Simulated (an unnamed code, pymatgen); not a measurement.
# Which functional gets the lattice constants of Mg₂Si right?

Mg₂Si, cubic, space group Fm3̄m (No. 225), a = 6.350 Å, as measured (Zeitschrift fuer Metallkunde 66, 605 (1975)). The cell and the atoms were relaxed at zero pressure with three functionals in the unnamed code.

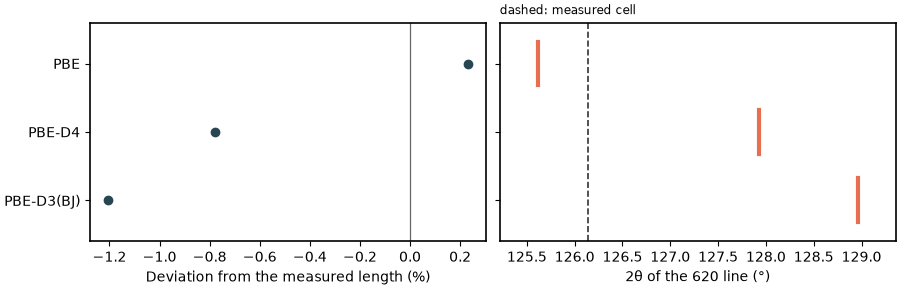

The volume deviates by −3.6 % with PBE-D3(BJ), the smallest cell, to +0.7 % with PBE, the largest. The dispersion correction in PBE-D3(BJ) makes the cell's volume 4.2 % smaller than with PBE alone. In a powder pattern that matters: with Co Kα radiation (1.7903 Å) the (620) line stands at 126.14° for the measured cell and between 125.62° and 128.96° for the computed ones, a smaller cell giving the larger angle. The computed cells leave out thermal expansion and zero-point motion, which usually make a real cell slightly larger; the temperature of the measurement isn't recorded.

```
functional  a (Å)  volume (%)
  measured  6.350            
PBE-D3(BJ)  6.273        −3.6
    PBE-D4  6.301        −2.3
       PBE  6.365        +0.7
```

Run times and hardware (Mg2Si), all on 3 threads of Intel Xeon at 2.80GHz (Skylake/Cascade Lake), shared host:

| program | run | level | atoms | k-mesh | cutoff | wall time |
| --- | --- | --- | --- | --- | --- | --- |
| pymatgen | X-ray powder pattern | – | – | – | – | 3.9 s |
| unnamed code | cell relaxation | PBE | 3 | 9×9×9 | 420 eV | 9.9 s |
| unnamed code | cell relaxation | PBE-D3(BJ) | 3 | 9×9×9 | 420 eV | 14 s |
| unnamed code | cell relaxation | PBE-D4 | 3 | 9×9×9 | 420 eV | 19 s |
